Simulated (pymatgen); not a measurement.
# KMnF₃ seen with X-rays and with neutrons

KMnF₃ in the cubic space group Pm3̄m; a = 4.189 Å. The two patterns below are simulations from the same structure, for Cu Kα radiation (1.5418 Å) and neutrons of 1.594 Å (without magnetic scattering). The axis d doesn’t depend on the wavelength, so lines of the same planes stand at the same place.

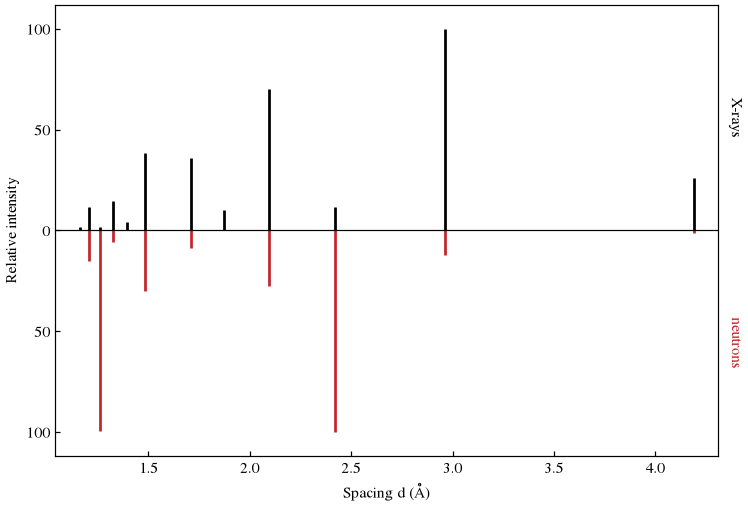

In the range that both cover, (110) (d = 2.962 Å) is the strongest line with X-rays and (111) (d = 2.419 Å) with neutrons. (311) goes from 2 % with X-rays to 100 % with neutrons. (110) goes from 100 % with X-rays to 12 % with neutrons. X-rays scatter from electrons, so Mn with 25 of them outweighs F with 9, and the atoms' scattering falls off towards small d. Neutrons scatter from nuclei, without such a fall-off, and with scattering lengths that have nothing to do with the number of electrons: −3.7 fm for Mn, 3.7 fm for K and 5.7 fm for F. The negative sign of Mn means a phase opposite to that of the other nuclei. Both patterns are scaled to their strongest line in the range shown; lines under about 1 % are missing.

Wall times of the underlying runs (pymatgen, KMnF3), all on 1 thread of Arm Neoverse V1, shared host:

| run | wall time |
| --- | --- |
| X-ray powder pattern | 1.5 s |
| neutron powder pattern | 1.4 s |
